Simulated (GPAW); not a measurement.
# N K edge of the forms of HfBrN

How far does the N K near-edge structure depend on which form of HfBrN is probed?

Each spectrum comes from a core-hole supercell calculation (GPAW, LDA, full core hole (charged cell), supercells with 5.4 to 7.2 Å between holes, Gaussian full width 0.9 eV up to 4 eV, rising linearly to 3.5 eV at 25 eV, without spin-orbit coupling). Logs are left out.

## Step 1: The absorbers

| crystal | absorber's surroundings | own zero (eV) | rising edge (eV) | first and strongest maxima up to 24 eV above its own zero, eV (height) |
| --- | --- | --- | --- | --- |
| HfBrN (Pmmn) | 2 Hf at 2.12 Å and 2 Hf at 2.16 Å (4-fold, site symmetry mm2) | 393.4 | 393.8 | 1.1 eV (2.13), 4.6 eV (2.03), 7.7 eV (1.65) and 12.5 eV (0.92) |
| HfBrN (R-3m) | 3 Hf at 2.12 Å and 1 Hf at 2.14 Å (distorted tetrahedral, site symmetry 3m) | 393.2 | 394.0 | 1.8 eV (1.34), 4.4 eV (3.01), 13.2 eV (1.20) and 21.6 eV (0.71) |

Volume per atom: 21.12 Å³ (Pmmn) and 18.88 Å³ (R-3m).

The rising edge is the photon energy at which the scaled intensity first reaches 0.6 (total-energy differences plus the lowest empty eigenvalue of the charged cell, less 7.8 eV, the free-atom term for the hole's spin); it carries a common error. In the free atom LDA prices this hole about 4 eV below PBE, which is itself good to a few eV.

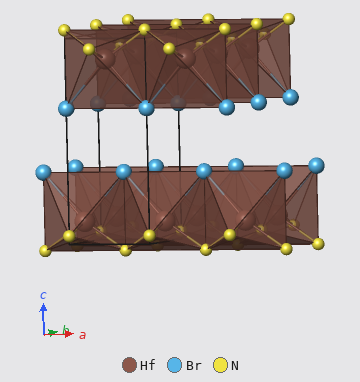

HfBrN (Pmmn) (hafnium brown, bromine blue, nitrogen yellow). 2×2×1 cells are drawn. Some periodic images of atoms are drawn too.

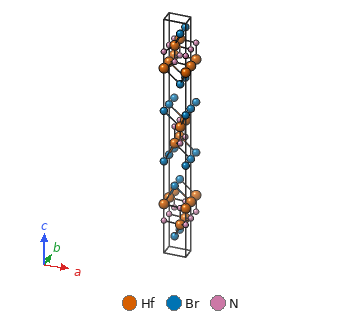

HfBrN (R-3m) (hafnium orange, bromine blue, nitrogen pink). Bonds to atoms that aren't drawn are left out. 1×2×1 conventional cells are drawn. Some periodic images of atoms are drawn too.

## Step 2: The spectra

Energy from 393.2 eV, the lowest zero; each curve has a mean of 1 over its first 20 eV:

```tsv
E (eV)	HfBrN Pmmn	HfBrN R-3m
-2.0	0.00	0.00
-0.5	0.00	0.03
1.0	1.81	0.74
2.5	0.97	1.02
4.0	1.03	2.42
5.5	1.38	1.43
7.0	1.20	0.90
8.5	1.37	0.74
10.0	0.91	0.90
11.5	0.81	0.96
13.0	0.90	1.19
14.5	0.76	0.97
16.0	0.61	0.69
17.5	0.66	0.53
19.0	0.66	0.56
20.5	0.59	0.66
22.0	0.55	0.70
23.5	0.52	0.61
25.0	0.51	0.54
26.5	0.57	0.53
28.0	0.61	0.50
29.5	0.59	0.48
31.0	0.59	0.50
```

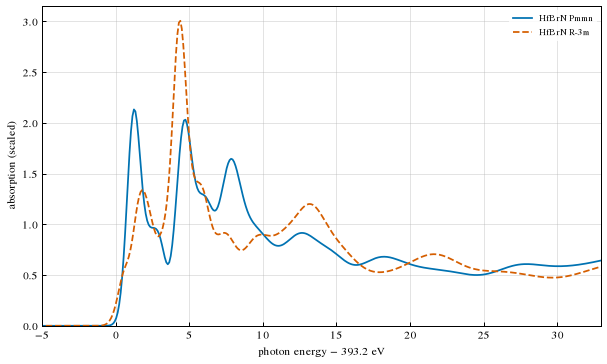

The N K edges.

## Step 3: Reading

After the best relative shift (up to 4 eV allowed) the shapes differ by 36 % r.m.s. (of the curve's own r.m.s. level). Between 0 and 20 eV on the axis shown, they part most near 4.2 eV, where HfBrN (R-3m) is higher by 1.5. The rising edges span 0.3 eV, lowest for HfBrN (Pmmn). The computed edges of the forms differ. How much of a difference is left by the finite cells wasn't tested for these crystals. A K edge sees empty p states; the first features are N p mixed into the empty d states of the Hf neighbours, and the broad ones above probably into the cations' higher empty bands.

 Lifetime broadening is put in by hand, and intensities beyond about 20 eV depend on it. Meshes are coarse enough for small ripples in HfBrN (Pmmn) and HfBrN (R-3m). Some cells keep the holes under 6.5 Å apart, so shapes are probably not fully converged. The structures are entries of the Crystallography Open Database and the Materials Project (computed), used as given.

Wall times in the study that this comes from, which may hold more runs than are used here (GPAW, LDA, HfBrN, cutoff 500 eV), on shared hosts:

| run | atoms | k-mesh | spectrum's k-mesh | empty bands | core hole | hardware | wall time |
| --- | --- | --- | --- | --- | --- | --- | --- |
| SCF | 6 | 8×8×8 | – | – | – | 4 MPI ranks of Arm Neoverse V1 | 10 min |
| SCF | 24 | 2×2×2 | – | – | – | 4 MPI ranks of Arm Neoverse V1 | 2.5 min |
| core-level spectrum | 24 | 2×2×2 | 3×3×3 | 311 | FCH | 4 MPI ranks of Arm Neoverse V1 | 15 min |
| SCF | 6 | 7×6×3 | – | – | – | 4 MPI ranks of Intel Xeon 6975P-C (Granite Rapids) | 12 s |
| SCF | 12 | 3×3×3 | – | – | – | 4 MPI ranks of Intel Xeon 6975P-C (Granite Rapids) | 30 s |
| core-level spectrum | 12 | 3×3×3 | 4×4×4 | 173 | FCH | 4 MPI ranks of Intel Xeon 6975P-C (Granite Rapids) | 2.4 min |

[Logs are printed without paths, hosts, clocks, repeated set-up lines and the standing remarks that a program may print on its own settings, such as how far it seeks lower states.]

[Hosts, paths, dates, database ids (printed as entryN), source tags and the programs' standing remarks are cut or masked in the printed files.]
